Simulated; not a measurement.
# Angle-resolved view of the (100) face of CsCl-type VRu (slab V3Ru4), part 4 of 4

Aim: the bands that angle-resolved photoemission would see on the (100) face of CsCl-type VRu (slab V3Ru4), and the vacuum level.

DFT, PBEsol, plane-wave PAW, default files, scalar-relativistic (the session's first sound run).

So far, work function, upper face (eV): step 3 (relaxation) 4.28; step 4 (bands by layer) 4.26.

## (5) Core levels by total-energy differences

System of this step: V3Ru4. The cell holds 28 atoms: 16 Ru and 12 V. Its edges and angles: a = 5.980 Å, b = 5.980 Å, c = 22.970 Å, α = 90.0°, β = 90.0°, γ = 90.0°. It derives from VRu. How the cell was made: not stoichiometric; both faces alike. Regions: L1, 4 atoms (4 Ru); L2, 4 atoms (4 V); L3, 4 atoms (4 Ru); mid, 4 atoms (4 V); rest, 12 atoms (8 Ru and 4 V). Vacuum lies along c.

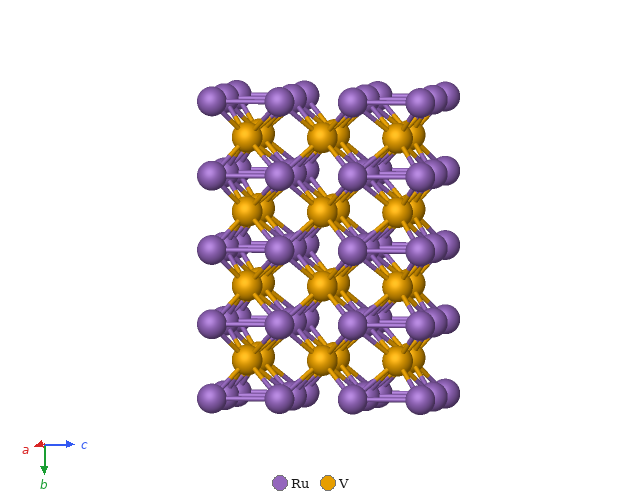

The cell of this step (ruthenium purple, vanadium orange). 1×2×1 cells are drawn. Some periodic images of atoms are drawn too.

Core levels are what XPS measures. Each chosen atom gets a core hole in a self-consistent pass of its own, in a cell repeated 2×2×1 to part the hole from its images.

Contents of input.yaml:

```yaml
crystal:
  lattice:
    - [5.98, 0.0, 0.0]
    - [0.0, 5.98, 0.0]
    - [0.0, 0.0, 22.97]
  atoms:
    - { symbol: Ru, position: [0.5, 0.5, 0.6850779856], spin: 1.0 }
    - { symbol: Ru, position: [0.5, 1.0, 0.6850779856], spin: 1.0 }
    - { symbol: Ru, position: [1.0, 0.5, 0.6850779856], spin: 1.0 }
    - { symbol: Ru, position: [1.0, 1.0, 0.6850779856], spin: 1.0 }
    - { symbol: V, position: [0.25, 0.25, 0.6336016825], spin: 2.0 }
    - { symbol: V, position: [0.25, 0.75, 0.6336016825], spin: 2.0 }
    - { symbol: V, position: [0.75, 0.25, 0.6336016825], spin: 2.0 }
    - { symbol: V, position: [0.75, 0.75, 0.6336016825], spin: 2.0 }
    - { symbol: Ru, position: [0.5, 0.5, 0.565084893], spin: 1.0 }
    - { symbol: Ru, position: [0.5, 1.0, 0.565084893], spin: 1.0 }
    - { symbol: Ru, position: [1.0, 0.5, 0.565084893], spin: 1.0 }
    - { symbol: Ru, position: [1.0, 1.0, 0.565084893], spin: 1.0 }
    - { symbol: V, position: [0.25, 0.25, 0.5], spin: 2.0 }
    - { symbol: V, position: [0.25, 0.75, 0.5], spin: 2.0 }
    - { symbol: V, position: [0.75, 0.25, 0.5], spin: 2.0 }
    - { symbol: V, position: [0.75, 0.75, 0.5], spin: 2.0 }
    - { symbol: Ru, position: [0.5, 0.5, 0.434915107], spin: 1.0 }
    - { symbol: Ru, position: [0.5, 1.0, 0.434915107], spin: 1.0 }
    - { symbol: Ru, position: [1.0, 0.5, 0.434915107], spin: 1.0 }
    - { symbol: Ru, position: [1.0, 1.0, 0.434915107], spin: 1.0 }
    - { symbol: V, position: [0.25, 0.25, 0.3663983175], spin: 2.0 }
    - { symbol: V, position: [0.25, 0.75, 0.3663983175], spin: 2.0 }
    - { symbol: V, position: [0.75, 0.25, 0.3663983175], spin: 2.0 }
    - { symbol: V, position: [0.75, 0.75, 0.3663983175], spin: 2.0 }
    - { symbol: Ru, position: [0.5, 0.5, 0.3149220144], spin: 1.0 }
    - { symbol: Ru, position: [0.5, 1.0, 0.3149220144], spin: 1.0 }
    - { symbol: Ru, position: [1.0, 0.5, 0.3149220144], spin: 1.0 }
    - { symbol: Ru, position: [1.0, 1.0, 0.3149220144], spin: 1.0 }
magnetization:
  spin_polarized: true
kpoints:
  mp_grid: { grid: [6, 6, 1] }
scf:
  occupations: { method: fermi_dirac, width: 0.05 }
  n_extra_bands: 8
hamiltonian:
  xc: pbesol
  pseudopotentials: { kind: paw }
output:
  forces: true
  write_potential: true
  volumetric_format: []
  core_levels: { shells: { V: "2p", Ru: "3d" }, counted_from: fermi_level }
```

Command:

```
$ dft run input.yaml --threads 4 --pin off --max-ram 14336MiB --backend cpu --events-out ev --progress --plain --runs-dir out
```

Numbers of over 12 decimals in the logs are rounded to 6 here.

The log of the run:

```text
Error: inconsistent input (scf.n_extra_bands): n_bands = 214 cannot host the net starting moment |Σ_I m_I| = 40.0000 μB: with N_el = 412 the majority spin channel must hold (N_el + |M|)/2 = 226.0000 electrons at no more than one per band — at least 226 bands (214 bands cap the reachable moment at 2·n_bands − N_el = 16.0000 μB); raise scf.n_extra_bands until at least 226 bands are solved (omitted, it auto-derives to 272) or lower the seeds (crystal.atoms[].spin / magnetization.per_species / magnetization.initial_magnetization)
```

The job ended after 0.12 s (4 threads of Arm Neoverse V1, shared host; peak memory 0.089 GiB).

The run ended with an error.

The program's message: “Error: inconsistent input (scf.n_extra_bands): n_bands = 214 cannot host the net starting moment |Σ_I m_I| = 40.0000 μB: with N_el = 412 the majority spin channel must hold (N_el + |M|)/2 = 226.0000 e …”

## (6) With LDA

This step: DFT, LDA, plane-wave PAW, default files, scalar-relativistic.

System of this step: V3Ru4. The cell holds 7 atoms: 4 Ru and 3 V. Cell: a = 2.990 Å, b = 2.990 Å, c = 22.970 Å, α = 90.0°, β = 90.0°, γ = 90.0°. It derives from VRu. How the cell was made: not stoichiometric; both faces alike. Regions: L1, 1 atom (1 Ru); L2, 1 atom (1 V); L3, 1 atom (1 Ru); mid, 1 atom (1 V); rest, 3 atoms (2 Ru and 1 V). Vacuum lies along c.

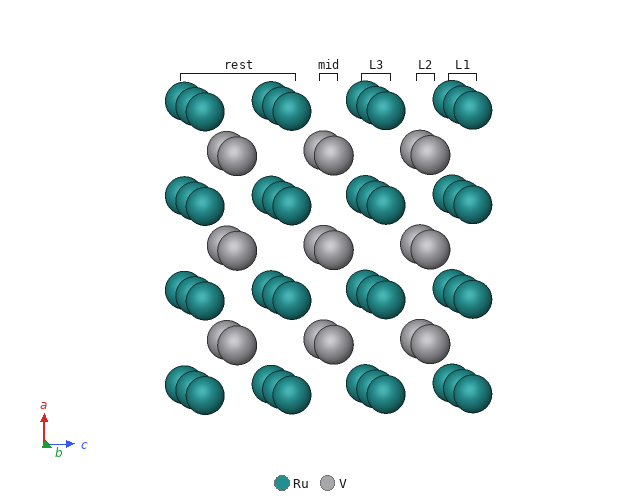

The cell of this step (ruthenium teal, vanadium grey). 3×2×1 cells are drawn. Some periodic images of atoms are drawn too.

The run is repeated with LDA on the same cell, to see how much the levels hang on the functional.

Contents of input.yaml:

```yaml
crystal:
  lattice:
    - [2.99, 0.0, 0.0]
    - [0.0, 2.99, 0.0]
    - [0.0, 0.0, 22.97]
  atoms:
    - { symbol: Ru, position: [1.0, 1.0, 0.6850779856], spin: 1.0 }
    - { symbol: V, position: [0.5, 0.5, 0.6336016825], spin: 2.0 }
    - { symbol: Ru, position: [1.0, 1.0, 0.565084893], spin: 1.0 }
    - { symbol: V, position: [0.5, 0.5, 0.5], spin: 2.0 }
    - { symbol: Ru, position: [1.0, 1.0, 0.434915107], spin: 1.0 }
    - { symbol: V, position: [0.5, 0.5, 0.3663983175], spin: 2.0 }
    - { symbol: Ru, position: [1.0, 1.0, 0.3149220144], spin: 1.0 }
magnetization:
  spin_polarized: true
kpoints:
  mp_grid: { grid: [12, 12, 1] }
scf:
  occupations: { method: fermi_dirac, width: 0.05 }
  n_extra_bands: 8
hamiltonian:
  xc: lda
  pseudopotentials: { kind: paw }
output:
  forces: true
  write_potential: true
  volumetric_format: []
  eigenstates:
    kpoints:
      - [0.5, 0.5, 0.0]
      - [0.475, 0.475, 0.0]
      - [0.45, 0.45, 0.0]
      - [0.425, 0.425, 0.0]
      - [0.4, 0.4, 0.0]
      - [0.375, 0.375, 0.0]
      # [... 40 more points ...]
      - [0.5, 0.42857143, 0.0]
      - [0.5, 0.46428571, 0.0]
    e_range: [-8.0, 4.0]
    unfold:
      supercell_matrix: [[1, 0, 0], [0, 1, 0], [0, 0, 1]]
      layers:
        axis: 3
        edges: [0.140782, 0.400657, 0.414264, 0.585736, 0.599342, 0.859218]
```

The log of the run:

```text
[...]
Crystal: 7 atoms, lattice volume = 205.354 Å³
Basis set: ecut = 420 eV, 3873 PW (Γ)
Bands: 60, of which v1, the nominal top of the filled ones, is band 52 counted from 1 (51 counted from 0)
Symmetry: 16 space group operations
[...]
k-points: 28 of 144
[...]
Starting moments: Σ|m| = 10 μB on 7 of 7 sites
[...]
SCF iter   1: F=—  HF=-31619.312055 eV  |F-HF|=—  |Δ(HF+E_count)|=         —  Δρ=8.70e-2 (↑8.70e-2 ↓6.00e-2)  dr2=3.77e1  dr2_m=7.04e0  M=0.597 μB ∫|m|=1.592 μB  β_m=0.30  ethr=3.10e-3  ⟨swp⟩=8.3  Hψ=17216  notcnv=0
[...]
SCF iter  15: F=-31612.935013 eV  HF=-31612.935013 eV  |F-HF|=3.17e-10  |Δ(HF+E_count)|=  1.96e-10  Δρ=2.38e-7 (↑2.27e-7 ↓2.38e-7)  dr2=5.33e-10  dr2_m=9.03e-12  M=-0.000 μB ∫|m|=0.000 μB  ethr=2.33e-12  ⟨swp⟩=8.0  Hψ=24281  notcnv=0
SCF 1 converged in 15 iterations: F = -31612.935013 eV  dr2 = 5.33e-10
[...]
SCF converged after 15 iterations
Magnetization: -0.0000 μB (51.5000 up, 51.5000 down)
Absolute magnetization: 0.0000 μB (∫|ρ↑−ρ↓|, with the PAW one-centre terms)
[...]
Per-site moments (μB) at R_I (Å): [(1.762416422950981e-6, 0.999250), (-3.6318934898141786e-6, 0.999250), (-6.543896739394565e-7, 1.068134), (-5.8352170820233395e-6, 1.068134), (-6.543896739571152e-7, 1.068134), (-3.6318934897041253e-6, 0.999250), (1.762416423103863e-6, 0.999250)]
Free energy (F): -31612.935013 eV
[...]
Internal energy: -31612.869736 eV  (E = F + TS)
E sigma→0 (E₀):  -31612.902375 eV
Entropy (-TS):   -0.065277 eV (-9.325 meV/atom)
Fermi energy:    7.181285 eV
[...]
--- Forces (eV/Å), atoms counted from 1 ---
  atom   1  Ru     0.00000000     0.00000000    -0.53955039
  atom   2  V      0.00000000     0.00000000     0.17372936
  atom   3  Ru     0.00000000     0.00000000    -0.32573500
  atom   4  V      0.00000000    -0.00000000     0.00000000
  atom   5  Ru     0.00000000     0.00000000     0.32573500
  atom   6  V      0.00000000     0.00000000    -0.17372936
  atom   7  Ru     0.00000000     0.00000000     0.53955039
  max |Σ_I F_I| component: 3.16e-29 eV/Å
--- Band table (eV; the first three rows and the last of 56) ---
  k-point 0 ↑: bands = [... 48 lower, 5.8597, 5.8867, 6.3655, 6.5016, 6.5895, 6.6004, 7.1427, 7.1427, ... 4 higher]
  k-point 1 ↑: bands = [... 48 lower, 5.7566, 6.0528, 6.0758, 6.5577, 6.7664, 6.8313, 7.1482, 7.6262, ... 4 higher]
  k-point 2 ↑: bands = [... 48 lower, 5.7501, 5.8473, 6.1552, 6.9128, 7.1611, 7.2052, 7.2473, 7.4758, ... 4 higher]
  k-point 27 ↓: bands = [... 48 lower, 7.0577, 7.4796, 7.5252, 7.6702, 7.6804, 7.9477, 7.9483, 8.1012, ... 4 higher]
```

The job ended after 38 s (4 threads; peak memory 0.94 GiB).

This step gave:

* free energy: -31612.9350 eV
* energy at zero smearing: -31612.9024 eV
* smearing term TS: 0.06528 eV
* Fermi energy: 7.181 eV
* work function, upper face: 4.520 eV
* work function, lower face: 4.520 eV

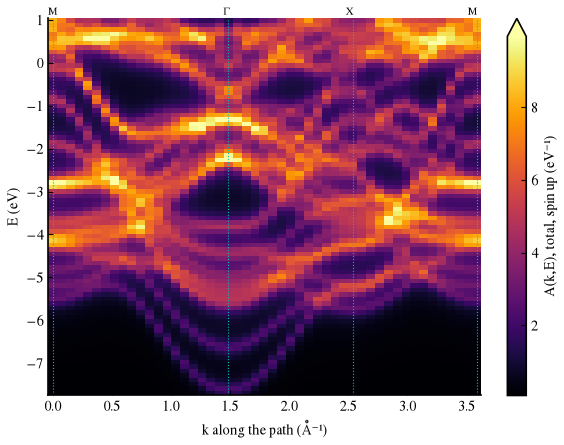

A(k,E), total, spin up over k along the path and E. Zero: Fermi level.

Peaks of A(k,E) at the labelled points: for each region the eleven nearest the zero at most, each over 6 % of that point's highest, and the highest may be left out; weight and spread sum the levels within three half widths or 0.3 eV, so near peaks share levels. Peaks of the spectral function, the first 40 of 89 rows:

```csv
point,weight on,E (eV),A (1/eV),weight near the peak,rms spread of levels (eV)
M,total,-5.18,6.282,6,0.281
M,total,-4.82,6.436,4,0.178
M,total,-4.18,17.76,12,0.165
M,total,-3.74,10.74,10,0.202
M,total,-2.82,21.98,10,0.014
M,total,-1.88,9.589,4,0
M,total,-0.86,9.632,4,0
M,total,-0.12,10.91,6,0.201
M,total,0.48,16.28,14,0.219
M,total,0.8,16.46,16,0.244
M,top,-5.18,1.207,0.816,0.232
M,top,-4.82,1.039,0.69,0.173
M,top,-4.16,3.865,2.789,0.197
M,top,-3.72,3.868,2.22,0.152
M,top,-2.82,9.418,4.348,0.012
M,top,-1.88,1.85,0.688,0
M,top,-0.86,2.729,1.121,0
M,top,-0.12,4.403,1.893,0.045
M,top,0.8,6.238,5.403,0.202
M,top,1.06,6.047,5.2,0.176
M,middle,-5.5,4.051,2.625,0.162
M,middle,-5.18,3.457,3.929,0.294
M,middle,-4.82,3.827,2.338,0.176
M,middle,-4.18,8.161,5.237,0.114
M,middle,-4.08,8.1,5.237,0.114
M,middle,-2.8,2.921,1.198,0.012
M,middle,-1.88,5.342,2.382,0
M,middle,-0.86,3.698,1.554,0
M,middle,0.36,10.74,6.34,0.092
Γ,total,-7.62,4.507,2,0
Γ,total,-6.62,4.773,2,0
Γ,total,-5.5,9.837,8,0.184
Γ,total,-4.44,8.615,4,0.066
Γ,total,-3.82,9.459,4,0.015
Γ,total,-2.22,21.08,12,0.104
Γ,total,-1.32,23.06,10,0.013
Γ,total,-0.62,15.28,8,0.094
Γ,total,-0.04,10.85,6,0.173
Γ,total,0.32,7.341,10,0.33
Γ,total,0.7,9.761,6,0.175
```

The planar mean, electrostatic potential oscillates, so the rows of the table below give means over windows of 2 Å about each position, cut where the curve ends. Its maxima inside the range that stand out by 2 % of the span (Å: eV): 9.2: -7.40, 10.9: -8.41, 12.1: -8.41, 13.8: -7.40. Its minima: 7.3: -20.3, 10.0: -19.9, 11.5: -9.55, 12.9: -19.9, 15.6: -20.3.

From the Fermi level. The planar mean, electrostatic potential by z; means over each step:

```csv
z (Å),"planar mean, electrostatic potential (eV)"
0,4.52
2,4.52
4,4.48
6,-0.684
8,-13.8
10,-13.0
12,-11.4
14,-11.3
16,-11.1
18,4.11
20,4.52
22,4.52
```

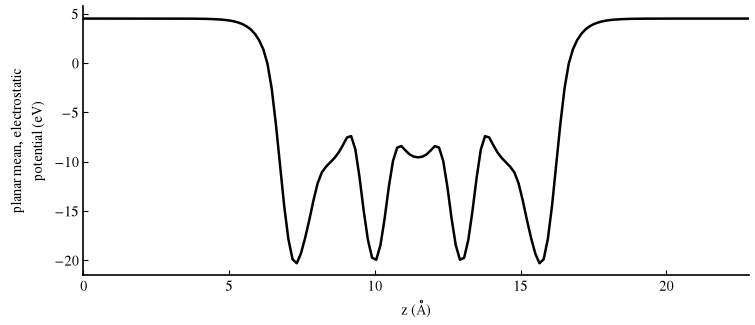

Planar mean, electrostatic potential against z.

The two runs compared:

```csv
quantity,this run,base run,difference
"work function, upper face (eV)",4.5204,4.2646,0.256
"work function, lower face (eV)",4.5204,4.2646,0.256
```

One result that differs is the work function, upper face, 4.52 eV against 4.26 eV.

The starting moments have collapsed: the run ends non-magnetic.

## (7) Results

| Item | Value |
| --- | --- |
| work function | 4.26 eV |
| Ru 4d centre of the filled part above −10 eV, from the plotted curve, layer 3 | -3.37 eV |
| Ru 4d centre of the filled part above −10 eV, from the plotted curve, layer 1 | -2.73 eV |
| V 3d centre of the filled part above −10 eV, from the plotted curve, middle | -2.68 eV |

What this shows: The Fermi level of the (100) face of CsCl-type VRu (slab V3Ru4) lies 4.26 eV below the vacuum. Only the strongest levels a point were stored, too few to count surface states. At 21.2 eV the valence spectrum has its highest listed peaks within 9.15 eV at 1.6 eV (Ru 4d), 2.9 eV (Ru 4d) and 3.6 eV (Ru 4d). At 1486.7 eV the valence spectrum has its highest listed peaks within 9.15 eV at 1.6 eV (Ru 4d), 2.9 eV (Ru 4d) and 3.7 eV (Ru 4d). The shell named is the one with most of the intensity, cross sections included, not always the one with most states there. With LDA, the work function moves from 4.26 to 4.52 eV. Small or evenly spaced maxima in the DOS and spectra can be ripples of the k-mesh or the slab's few quantum-well levels. The slab's own atoms span 8.5 Å, so bulk bands appear as a few quantum-well levels, and states of the two faces can mix.

[Logs are printed without paths, hosts, clocks, repeated set-up lines and the standing remarks that a program may print on its own settings, such as how far it seeks lower states.]

[Hosts, paths, dates, database ids (printed as entryN), source tags and the programs' standing remarks are cut or masked in the printed files.]

[Maps of the electrostatic potential energy from the program leave out the sawtooth potential of an applied field or a dipole correction, so their vacuum need not be flat; work functions include it.]
